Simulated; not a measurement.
Al₂Zn: single-point calculation

- system: Al₂Zn (P-3m1, 3 atoms in the cell)
- method: DFT LDA, scalar-relativistic, plane waves, PAW, no spin polarisation

The structure derives from a Materials Project entry. Figures and captions count atoms from 1; the log counts them from 0 in places.

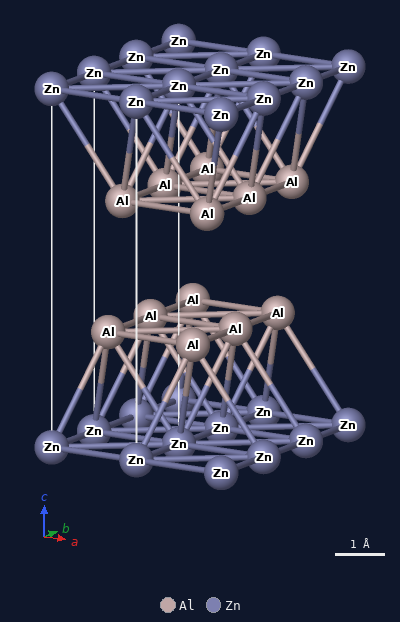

*The structure as given in the input (ball-and-stick view of the cell of the calculation, repeated 2 × 3 × 1, seen slightly off an axis).*

Near neighbours in the crystal (not all of them lie inside the picture): Al has 6 Al at 2.66 Å and 3 Zn at 2.73 Å; Zn has 6 Al at 2.73 Å and 6 Zn at 2.66 Å.

### Results in brief

```tsv
quantity	value
outcome	converged
space group (tolerance 0.01 Å)	P-3m1 (164)
electrons treated	18
free energy	−4271.7029 eV
Fermi energy	9.434 eV
gap on the k-point mesh	none (metallic)
pressure	4.40 GPa
largest force (length of the vector)	0.617 eV/Å
hardware	1 thread of Arm Neoverse N1, 98 GiB of memory available, shared host
wall time	23 s
peak memory	0.4 GiB
```

### Input file
```yaml
crystal:
  lattice:
    - [2.6567618086, 0.0, 0.0]
    - [-1.3283809043, 2.300823218, 0.0]
    - [0.0, 0.0, 7.4200700552]
  atoms:
    - { symbol: Al, position: [0.3333333333, 0.6666666667, 0.3038008261] }
    - { symbol: Al, position: [0.6666666667, 0.3333333333, 0.6961991739] }
    - { symbol: Zn, position: [0.0, 0.0, 0.0] }
basis:
  ecutwfc: 520.0
kpoints:
  mp_grid: { grid: [18, 18, 6] }
hamiltonian:
  xc: lda
  pseudopotentials: { kind: paw }
scf:
  occupations: { method: gaussian, width: 0.15 }
output:
  forces: true
  stress: true
  eigenvalues: true
  write_density: true
  write_potential: true
  elf: true
  volumetric_format: npy
```

Launch command:
```bash
dft run input.yaml --threads 1 --pin off --max-ram 2048MiB --backend cpu --events-out ev --progress --plain --runs-dir out
```

### Log
```
Engine: dft, aarch64-unknown-linux-gnu
Pseudopotentials: kind: paw
Pseudopotential: Al, paw, valence charge 3, recommended cutoff 420 eV (normal), Al.paw
Pseudopotential: Zn, paw, valence charge 12, recommended cutoff 420 eV (normal), Zn.paw
Functional definition: SPW92
  exchange = slater_x
  correlation = pw_c
Crystal: 3 atoms, lattice volume = 45.357 Å³
Basis set: ecut = 520 eV, 1191 PW (Γ)
Bands: 13, of which v1, the nominal top of the filled ones, is band 9 counted from 1 (8 counted from 0)
Symmetry: 12 space group operations
Space group: P-3m1 (ITA 164), of the structure as read, at distance tolerance 3.6e-5 Å
k-points: 202 of 1944
Non-local potential: Al, projectors of the file, l = 0: 2, l = 1: 2, l = 2: 1
Non-local potential: Zn, projectors of the file, l = 0: 2, l = 1: 2, l = 2: 3, l = 3: 1
PAW form: soft (Blöchl's): semilocal exchange-correlation on the pseudo side does not see the compensation charge
PAW frozen core: Al, regenerated for the run's functional, and the local potential with it (the file was generated under x = pbe(κ = 0.804, μ = 0.2195149727645171), c = pbe(β = 0.06672455060314922))
PAW frozen core: Zn, regenerated for the run's functional, and the local potential with it (the file was generated under x = pbe(κ = 0.804, μ = 0.2195149727645171), c = pbe(β = 0.06672455060314922))
PAW one-centre angular grid: Al, 110 points (default); XC on 64 Gauss nodes
PAW one-centre angular grid: Zn, 590 points (default); XC on 64 Gauss nodes
Initial density: superposition of atomic densities (neutral atoms: chi_scale 0, normalization atom), corrected by the library's trained network
Initial wavefunctions: pseudopotential atomic-orbital guess
Functional: x = slater, c = lda
SCF iter   1: F=—  HF=-4271.709928 eV  |F-HF|=—  |Δ(HF+E_count)|=         —  Δρ=4.54e-3  dr2=3.65e-2  ethr=1.77e-3  ⟨swp⟩=5.5  Hψ=16237  notcnv=0
preconditioner: auto → none  [metal: Δε(μ)=0.013 eV  Ē_g=10.489 eV  σ=0.150 eV  W_gap=0.05  n_scr=4 (ndim 8)  ℏωp=23.4 eV  f_vac=0.000  D(μ)=1.35/eV (n_scr^D=4)  sad-step TF]
SCF iter   2: F=—  HF=-4271.706821 eV  |F-HF|=—  |Δ(HF+E_count)|=   3.11e-3  Δρ=3.27e-3  dr2=2.16e-2  ethr=2.03e-4  ⟨swp⟩=1.0  Hψ=4243  notcnv=0
SCF iter   3: F=—  HF=-4271.706090 eV  |F-HF|=—  |Δ(HF+E_count)|=   7.30e-4  Δρ=2.98e-3  dr2=1.74e-2  ethr=1.20e-4  ⟨swp⟩=2.7  Hψ=4843  notcnv=0
SCF iter   4: F=—  HF=-4271.703156 eV  |F-HF|=—  |Δ(HF+E_count)|=   2.93e-3  Δρ=9.93e-4  dr2=7.92e-4  ethr=9.67e-5  ⟨swp⟩=1.0  Hψ=4226  notcnv=0
SCF iter   5: F=—  HF=-4271.702941 eV  |F-HF|=—  |Δ(HF+E_count)|=   2.15e-4  Δρ=1.46e-4  dr2=8.43e-5  ethr=4.40e-6  ⟨swp⟩=2.1  Hψ=3754  notcnv=0
SCF iter   6: F=—  HF=-4271.702928 eV  |F-HF|=—  |Δ(HF+E_count)|=   1.33e-5  Δρ=5.45e-5  dr2=1.34e-6  ethr=4.69e-7  ⟨swp⟩=1.6  Hψ=2823  notcnv=0
SCF iter   7: F=-4271.702928 eV  HF=-4271.702928 eV  |F-HF|=3.97e-9  |Δ(HF+E_count)|=   3.61e-7  Δρ=6.74e-6  dr2=1.34e-8  ethr=5.56e-10  ⟨swp⟩=7.6  Hψ=19638  notcnv=0
SCF 1 converged in 7 iterations: F = -4271.702928 eV  dr2 = 1.34e-8
  greatest PAW one-centre occupation: 0.980 electrons in one spin orbital (limit 2), on the Zn atom at site 2 (counted from 0), in its partial waves of l = 2
```

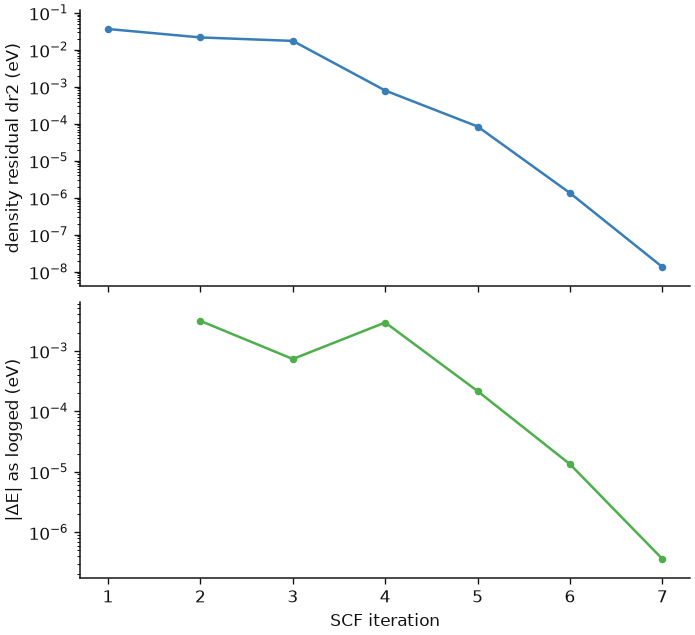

*Convergence of the self-consistent field: density residual dr2 and size of the energy change against the SCF iteration.*

The residual falls at every step.

```
SCF converged after 7 iterations
Free energy (F): -4271.702928 eV
Harris-Foulkes:  -4271.702928 eV  (|F-HF|=3.97e-9)
Internal energy: -4271.687633 eV  (E = F + TS)
E sigma→0 (E₀):  -4271.695280 eV
Entropy (-TS):   -0.015295 eV (-5.098 meV/atom)
Fermi energy:    9.433826 eV
--- Per-component energies (eV) ---
  E_band       = 52.963045
  E_kinetic    = 180.654143
  E_local      = -2628.039646  (includes V_loc(G=0)·N_el)
  E_nonlocal   = 634.649524
  E_hartree    = 1189.765687
  E_xc         = -216.743966
  E_vxc        = -115.239335  (∫ρ·V_xc dr)
  E_paw        = -2638.516230  (= ΣΔE_a)
  E_vpaw       = -398.597919  (= ΣTr[D̂ρ^β])
  E_aug_tail   = 0.000010  (compensation charges beyond the density's cutoff)
  E_ewald      = -795.125730
  E_core_change = 1.668574  (= ΣΔE_core)
  E_smearing   = -0.015295  (= −TS)
  E_closure    = 0.000000  (closes the sum)
  Σ components = -4271.702928   (vs F -4271.702928, Δ=0.00e0)
--- Forces (eV/Å), atoms counted from 1 ---
  atom   1  Al    -0.00000000     0.00000000     0.61731590
  atom   2  Al    -0.00000000     0.00000000    -0.61731590
  atom   3  Zn     0.00000000     0.00000000     0.00000000
  max |Σ_I F_I| component: 2.89e-19 eV/Å
--- Stress (GPa, compression-positive) ---
        6.983828      -0.000000       0.000000
        0.000000       6.983828       0.000000
        0.000000      -0.000000      -0.770987
  P = ⅓ Tr σ = 4.3989 GPa (43.989 kbar)
--- Band table (eV; the first three rows and the last of 202) ---
  k-point 0: bands = ["-2.1000", "0.1297", "0.4468", "1.3722", "1.3722", "1.8174", "1.8174", "1.9872", "8.2697", "9.7168", "20.7043", "21.4723", "22.9667"]
  k-point 1: bands = ["-2.0375", "-0.2612", "0.6076", "1.3722", "1.3722", "1.8174", "1.8174", "2.3696", "7.2061", "10.9062", "18.8951", "23.0145", "23.0145"]
  k-point 2: bands = ["-1.8696", "-0.7671", "0.6853", "1.3722", "1.3722", "1.8174", "1.8174", "3.2695", "5.7751", "12.7129", "16.7760", "23.1465", "23.1465"]
  k-point 201: bands = ["1.2220", "1.2220", "1.3598", "1.3598", "1.5424", "7.3449", "7.6464", "7.7240", "7.7240", "8.8896", "8.8896", "13.1108", "13.2910"]
```

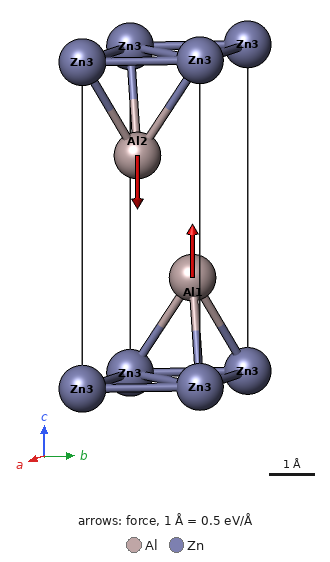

*Forces on the atoms as red arrows (ball-and-stick view of the cell of the calculation, seen slightly off an axis; atoms are numbered from 1 in the order of the input).*

The largest act on Al1, Al2 (0.62 eV/Å). The geometry is not a stationary point of this energy.

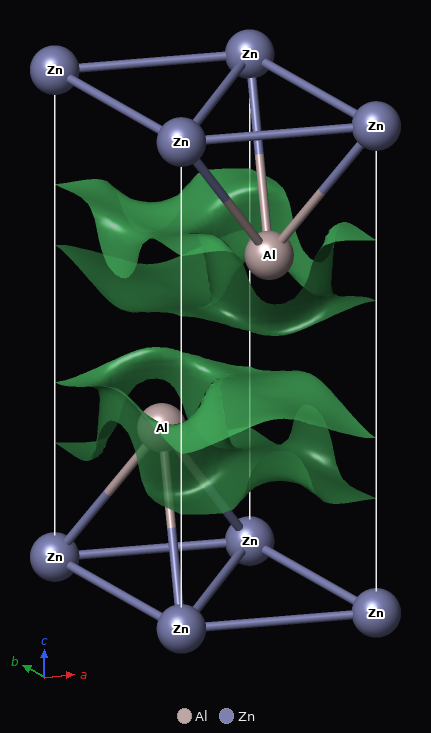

*Isosurface of the electron localisation function at 0.6 (green), seen at an oblique angle. Only the valence region is drawn (cores and ρ < 0.01 e/Å³ removed). Sticks mark near contacts. The outline is the cell set on symmetry axes.*

The ELF exceeds this value in sheets that run through the cell in two directions, counted in one cell of 3 atoms. Profiles from the grid: Al–Al (2.66 Å): the ELF peaks at about 0.70 between the atoms. Zn–Zn (2.66 Å): the ELF is about 0.30 at the midpoint (no shared electron pair). The fields are those of the smooth PAW valence density.

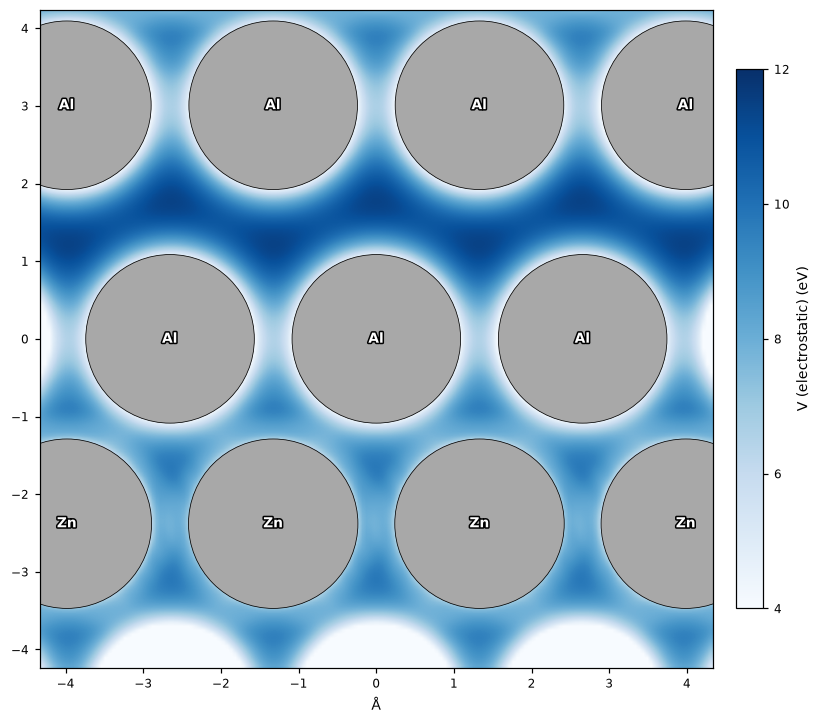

*Electrostatic potential (local pseudopotential plus Hartree) felt by an electron on the (011) plane of the conventional cell. Grey discs, where drawn, cover atomic cores.*

Outside the cores the potential energy rises away from the atoms and is highest about 1.8 Å from the nearest atoms; outside the discs it spans about 7 eV, and its zero is arbitrary.
